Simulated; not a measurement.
# Au: vibrational heat capacity

Gold (Au) in the cubic space group Fm3̄m, with a = 4.103 Å. The phonons behind the curve were computed with PBE+D3(BJ) by density-functional perturbation theory on 4 × 4 × 4 wavevectors, at the computed lattice constants.

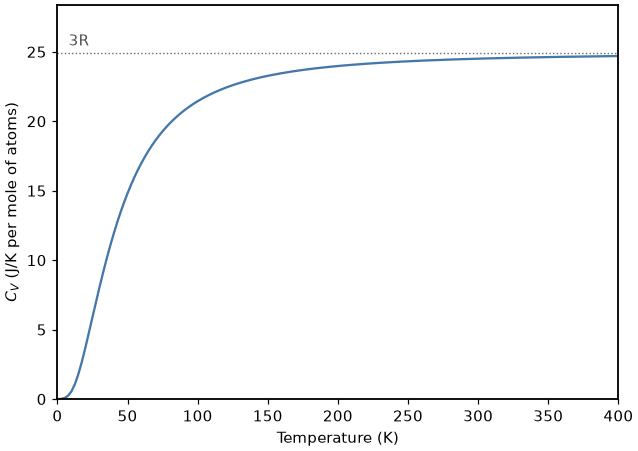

At 300 K the heat capacity is 24.5 J/K per mole of atoms, 98 % of the classical 3R = 24.9. Half of 3R is reached at 42 K and 90 % at 121 K. The highest phonon frequency is 154 cm⁻¹, which corresponds to 222 K: far below that temperature the stiffest modes are hardly excited. The calculation is harmonic and at constant volume, so a measured heat capacity at constant pressure lies somewhat higher at high temperature.

Cost of the run (DFPT phonons, PBE+D3(BJ), Au, 1 atom, k-mesh 24×24×24, cutoff 420 eV, q-mesh 4×4×4): 4.8 min of wall time on 4 threads of Arm Neoverse V2, shared host.
